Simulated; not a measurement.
Run report: HfS, single-point calculation

- system: HfS (P-6m2, 2 atoms in the cell)
- method: DFT PBE, scalar-relativistic, plane waves, PAW, PAW set soft_1, no spin polarisation

The structure derives from a Materials Project entry.

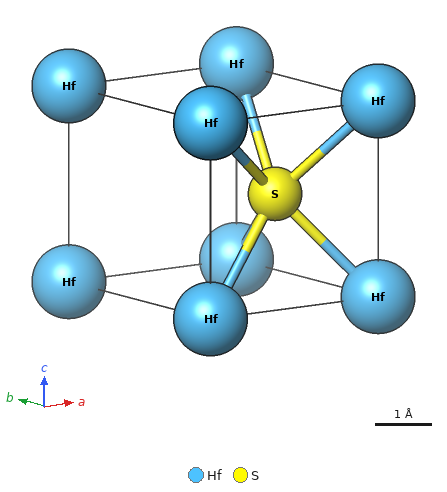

Fig. 1: The input geometry (ball-and-stick view of the cell of the calculation, seen at an oblique angle).

Summary

```tsv
quantity	value
outcome	converged
space group (tolerance 0.01 Å)	P-6m2 (187)
electrons treated	32
free energy	−16627.0804 eV
Fermi energy	17.450 eV
gap on the k-point mesh	none (metallic)
pressure	2.15 GPa
largest force (length of the vector)	under 0.001 eV/Å
hardware	1 thread of Arm Neoverse N1, 98 GiB of memory available, shared host
wall time	37 s
peak memory	0.41 GiB
```

Remarks

Spin–orbit coupling is left out, which matters for Hf.

Input file
```yaml
crystal:
  lattice:
    - [3.2394, 0.0, 0.0]
    - [-1.6197, 2.805402693, 0.0]
    - [0.0, 0.0, 3.7281]
  atoms:
    - { symbol: Hf, position: [0.0, 0.0, 0.0] }
    - { symbol: S, position: [0.6666666667, 0.3333333333, 0.5] }
basis:
  ecutwfc: 420
kpoints:
  mp_grid: { grid: [15, 15, 14] }
hamiltonian:
  xc: pbe
  pseudopotentials: { kind: paw, paw: { folder: soft_1 } }
scf:
  occupations: { method: gaussian, width: 0.15 }
output:
  forces: true
  stress: true
  eigenvalues: true
  write_density: true
  write_potential: true
  elf: true
  volumetric_format: npy
```

Command:
```bash
dft run input.yaml --threads 1 --pin off --max-ram 2048MiB --backend cpu --events-out ev --progress --plain --runs-dir out
```

Log
```
Engine: dft, aarch64-unknown-linux-gnu
Pseudopotentials: kind: paw
Pseudopotential: Hf, paw, valence charge 26, recommended cutoff 420 eV (normal), [file]
Pseudopotential: S, paw, valence charge 6, recommended cutoff 420 eV (normal), [file]
Functional definition: PBE
  parameter kappa = 0.804
  parameter beta = 0.06672455060314922
  exchange = pbe_x(kappa = kappa, mu = beta*pi^2/3)
  correlation = pbe_c(beta = beta)
Crystal: 2 atoms, lattice volume = 33.880 Å³
Basis set: ecut = 420 eV, 685 PW (Γ), exchange–correlation on 48×48×50 points (8 copies of the dense FFT grid, shifted against one another)
Bands: 20, of which v1, the nominal top of the filled ones, is band 16 counted from 1 (15 counted from 0)
Symmetry: 12 space group operations
Space group: P-6m2 (ITA 187), of the structure as read, at distance tolerance 3.2e-5 Å
k-points: 216 of 3150 (time reversal used)
Non-local potential: Hf, projectors of the file, l = 0: 3, l = 1: 2, l = 2: 2, l = 3: 3
Non-local potential: S, projectors of the file, l = 0: 2, l = 1: 2, l = 2: 1
PAW form: soft (Blöchl's): semilocal exchange-correlation on the pseudo side does not see the compensation charge
PAW one-centre angular grid: Hf, 590 points (default); XC on 64 Gauss nodes
PAW one-centre angular grid: S, 110 points (default); XC on 64 Gauss nodes
Initial density: superposition of atomic densities (chi_scale 0.1, normalization cell, long waves kept (reshape's long-wave potential 0.00 eV rms))
Initial wavefunctions: pseudopotential atomic-orbital guess
Functional: x = pbe(κ = 0.804, μ = 0.2195149727645171), c = pbe(β = 0.06672455060314922)
SCF iter   1: F=—  HF=-16627.557593 eV  |F-HF|=—  |Δ(HF+E_count)|=         —  Δρ=5.26e-2  dr2=1.73e0  ethr=3.10e-3  ⟨swp⟩=5.9  Hψ=20123  notcnv=0
preconditioner: auto → none  [metal: Δε(μ)=0.028 eV  Ē_g=17.604 eV  σ=0.150 eV  W_gap=0.10  n_scr=8 (ndim 8)  ℏωp=34.9 eV  f_vac=0.000  D(μ)=0.10/eV (n_scr^D=0)  sad-step TF]
SCF iter   2: F=—  HF=-16627.363697 eV  |F-HF|=—  |Δ(HF+E_count)|=   1.94e-1  Δρ=3.63e-2  dr2=9.74e-1  ethr=3.10e-3  ⟨swp⟩=1.8  Hψ=6327  notcnv=0  defer=1
SCF iter   3: F=—  HF=-16627.118856 eV  |F-HF|=—  |Δ(HF+E_count)|=   2.45e-1  Δρ=1.05e-2  dr2=7.23e-2  ethr=3.04e-3  ⟨swp⟩=2.1  Hψ=6369  notcnv=0  defer=1
SCF iter   4: F=—  HF=-16627.080784 eV  |F-HF|=—  |Δ(HF+E_count)|=   3.81e-2  Δρ=6.09e-3  dr2=5.98e-3  ethr=2.26e-4  ⟨swp⟩=2.1  Hψ=10413  notcnv=0  defer=1
SCF iter   5: F=—  HF=-16627.080377 eV  |F-HF|=—  |Δ(HF+E_count)|=   4.07e-4  Δρ=4.06e-4  dr2=5.64e-5  ethr=1.87e-5  ⟨swp⟩=2.0  Hψ=6792  notcnv=0
SCF iter   6: F=—  HF=-16627.080364 eV  |F-HF|=—  |Δ(HF+E_count)|=   1.29e-5  Δρ=8.45e-5  dr2=8.42e-7  ethr=1.76e-7  ⟨swp⟩=2.7  Hψ=8256  notcnv=0
SCF iter   7: F=-16627.080364 eV  HF=-16627.080364 eV  |F-HF|=7.14e-8  |Δ(HF+E_count)|=   8.01e-8  Δρ=1.45e-5  dr2=5.70e-8  ethr=3.13e-10  ⟨swp⟩=14.4  Hψ=46743  notcnv=0
SCF 1 converged in 7 iterations: F = -16627.080364 eV  dr2 = 5.70e-8
  Residual-converged pass: ⟨swp⟩=1.1  Hψ=5201  notcnv=0  max |occ|·‖R‖ = 7.1e-9 eV (tolerance 1.0e-8 eV)  dr2=5.70e-8  dr2_onsite=9.90e-8  max |Δocc| = 2.5e-12
  greatest PAW one-centre occupation: 0.998 electrons in one spin orbital (limit 2), on the Hf atom at site 0 (counted from 0), in its partial waves of l = 0
SCF converged after 7 iterations
Free energy (F): -16627.080364 eV
Harris-Foulkes:  -16627.080364 eV  (|F-HF|=7.14e-8)
Internal energy: -16627.078973 eV  (E = F + TS)
E sigma→0 (E₀):  -16627.079668 eV
Entropy (-TS):   -0.001391 eV (-0.695 meV/atom)
Fermi energy:    17.450009 eV
--- Per-component energies (eV) ---
  E_band       = 6.430937
  E_kinetic    = 517.503954
  E_local      = -6944.654211  (includes V_loc(G=0)·N_el)
  E_nonlocal   = 93.014785
  E_hartree    = 3373.899904
  E_xc         = -357.261198
  E_vxc        = -340.210973  (∫ρ·V_xc dr)
  E_paw        = -8305.090189  (= ΣΔE_a)
  E_vpaw       = -67.014384  (= ΣTr[D̂ρ^β])
  E_aug_tail   = 0.000086  (compensation charges beyond the density's cutoff)
  E_ewald      = -5004.492104
  E_smearing   = -0.001391  (= −TS)
  E_closure    = -0.000000  (closes the sum)
  Σ components = -16627.080364   (vs F -16627.080364, Δ=0.00e0)
--- Forces (eV/Å), atoms counted from 1 ---
  atom   1  Hf    -0.00000000     0.00000000     0.00000000
  atom   2  S     -0.00000000     0.00000000     0.00000000
  max |Σ_I F_I| component: 1.85e-16 eV/Å
--- Stress (GPa, compression-positive) ---
        9.011227       0.000000       0.000000
       -0.000000       9.011227       0.000000
        0.000000       0.000000     -11.560423
  P = ⅓ Tr σ = 2.1540 GPa (21.540 kbar)
--- Band table (eV; the first three rows and the last of 216) ---
  k-point 0: bands = ["-45.1385", "-13.9526", "-13.5020", "-13.5020", "1.3203", "4.9046", "4.9258", "4.9258", "4.9277", "4.9277", "4.9508", "5.0186", "13.0194", "13.8503", "14.5672", "14.5672", "20.0430", "20.1874", "20.1874", "20.2481"]
  k-point 1: bands = ["-45.1383", "-13.9600", "-13.5016", "-13.5016", "1.3717", "4.9042", "4.9250", "4.9250", "4.9286", "4.9286", "4.9506", "5.0186", "12.4285", "14.4108", "14.5880", "14.5880", "19.6006", "19.6006", "20.1674", "20.7749"]
  k-point 2: bands = ["-45.1380", "-13.9807", "-13.5004", "-13.5004", "1.5202", "4.9031", "4.9236", "4.9236", "4.9305", "4.9305", "4.9498", "5.0186", "11.5569", "14.6468", "14.6468", "15.2066", "19.0221", "19.0221", "20.5168", "21.1234"]
  k-point 215: bands = ["-45.1013", "-13.9562", "-13.8757", "-13.8424", "3.3381", "4.9197", "4.9208", "4.9263", "4.9360", "4.9584", "4.9990", "5.0261", "10.5164", "11.4577", "12.2913", "16.9604", "19.6581", "21.2471", "21.6578", "22.6310"]
```

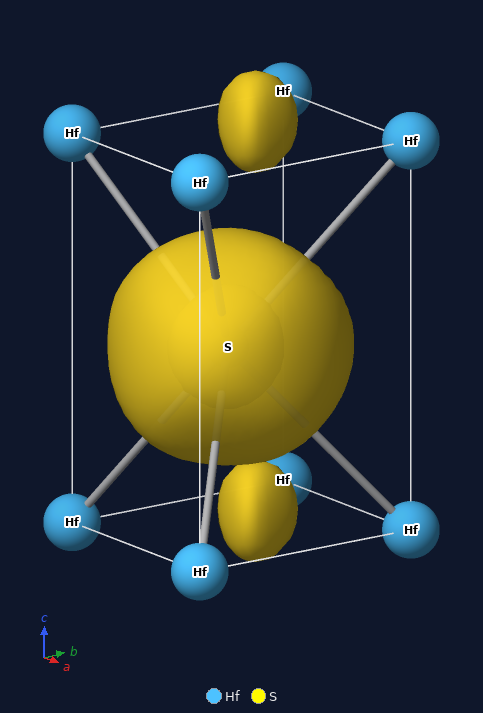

Fig. 2: Isosurface of the electron localisation function at 0.65 (yellow), seen slightly off an axis. Only the valence region is drawn (cores and ρ < 0.01 e/Å³ removed). Sticks mark near contacts. The outline is the cell set on symmetry axes. Values along the shortest contacts: Hf–S (2.64 Å): the ELF is about 0.25 at the midpoint (no shared pair; the contact is polar). Core electrons are frozen (PAW), so the fields are smoothed inside the atomic spheres.

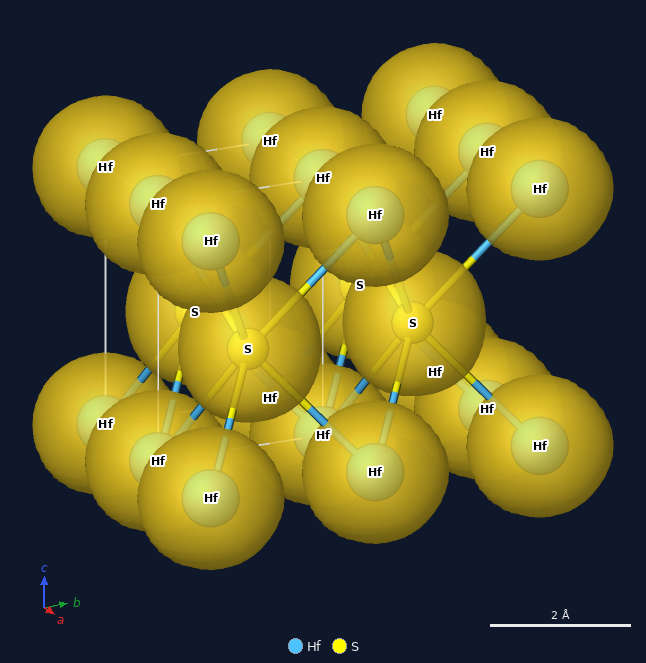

Fig. 3: Isosurface of the valence charge density (pseudo) at 0.5 e/Å³ (yellow), seen slightly off an axis. Sticks mark near contacts. The outline is the cell set on symmetry axes. At this value the density breaks into separate islands; it holds about 80 % of the electrons treated as valence (semicore included). It is pinched off along the Hf–S (2.64 Å) contacts. On the grid the lowest density along these lines, outside the cores, is 0.34 e/Å³ (Hf–S, 2.64 Å).

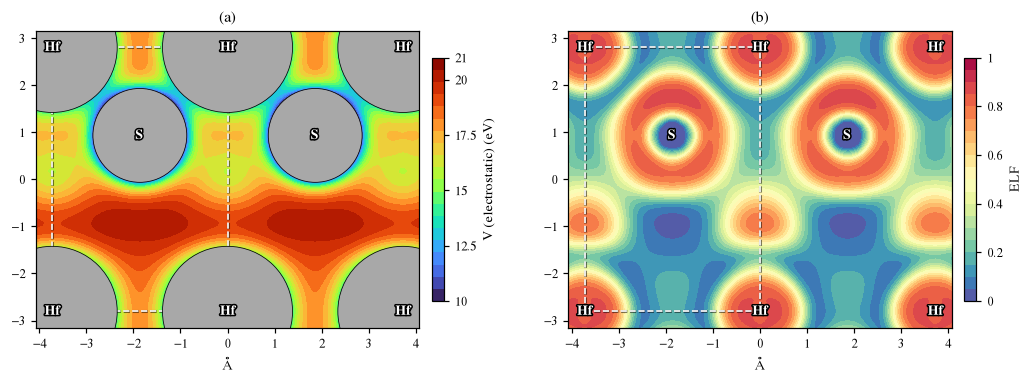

Fig. 4: (a) electrostatic potential energy of an electron; (b) ELF on the (110) plane of the conventional cell. Grey discs, where drawn, cover atomic cores. Hf–S (2.64 Å): the ELF is about 0.25 at the midpoint (no shared pair; the contact is polar). The strong features right at Hf lie inside the PAW spheres (semicore, d or f shells) and say nothing about bonding. Outside the cores the potential energy rises away from the atoms and is highest about 1.9 Å from the nearest atoms; outside the discs it spans about 10 eV, and its zero is arbitrary.
